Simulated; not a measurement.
# 1T-NiO₂ bilayer: X-ray emission and the states behind it

1T-NiO₂ bilayer, with a = 2.799 Å in the plane. An LDA+U calculation by the program (a plane-wave cutoff of 420 eV and 12 × 12 × 1 k-points). An effective U acts on Ni d (6.2 eV). Each emission line was made from the density of states around the emitting atom, broadened by 0.5 eV (Gaussian, full width) and by the core hole's lifetime, without transition matrix elements; energies count from the valence-band top, not from the core level.

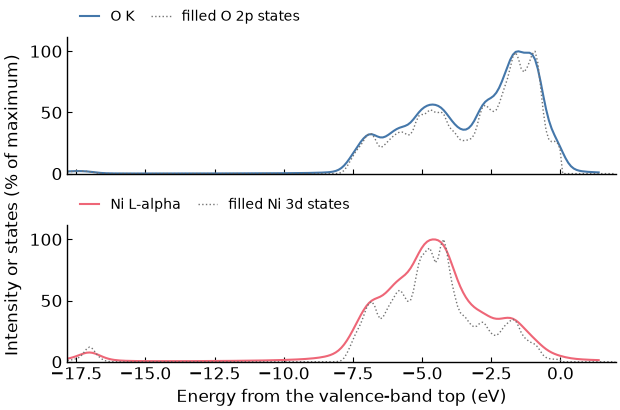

Maxima of at least 15 % of a line's height: O K at −6.8 eV (32 %), −4.6 eV (56 %) and −1.5 eV (100 %); Ni L-alpha at −4.6 eV (100 %) and −1.9 eV (36 %). Each line shows only some of the states around its own atom: O K the p states of O; Ni L-alpha the d states of Ni.

Run time: 14 s on 4 threads of Arm Neoverse V2, shared host (SCF, states at listed k-points, fields at the nuclei and DOS, LDA+U, spin-polarised, NiO2, 6 atoms, k-mesh 12×12×1, cutoff 420 eV).
